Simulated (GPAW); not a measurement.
# KMgH₃: electron bands

KMgH₃ in the cubic space group Pm3̄m, with a = 4.025 Å. The plot shows bands computed with LDA in GPAW (a plane-wave cutoff of 600 eV). Dots are the computed points. Zero is the top of the valence band.

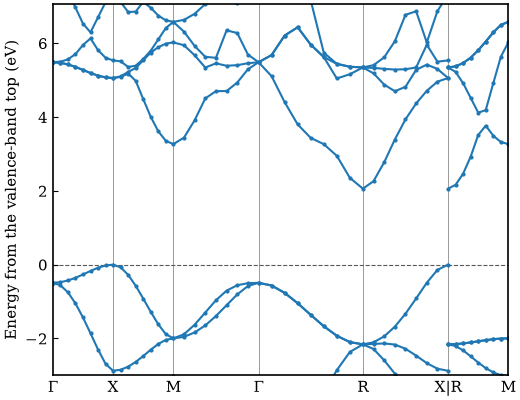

On the lines shown, the highest filled state is at X, the lowest empty one at R. The gap between them is 2.06 eV and indirect; the smallest vertical gap is 4.22 eV, at R. Gaps from LDA tend to fall short of measured ones, often by a third or more.

| point | highest filled (eV) | lowest empty (eV) | difference (eV) |
| --- | --- | --- | --- |
| Γ | −0.49 | 5.49 | 5.98 |
| X | 0.00 | 5.06 | 5.06 |
| M | −2.00 | 3.27 | 5.26 |
| R | −2.16 | 2.06 | 4.22 |

Measured cost of this study's runs, whether or not they are used above (GPAW, LDA, KMgH3, 5 atoms, cutoff 600 eV), all on 4 MPI ranks of Arm Neoverse V1, shared host:

| run | k-mesh | wall time |
| --- | --- | --- |
| SCF | 6×6×6 | 7.5 s |
| bands | – | 12 s |

Each time is that of one step. Some steps read the files of earlier runs, which need not all be listed here.
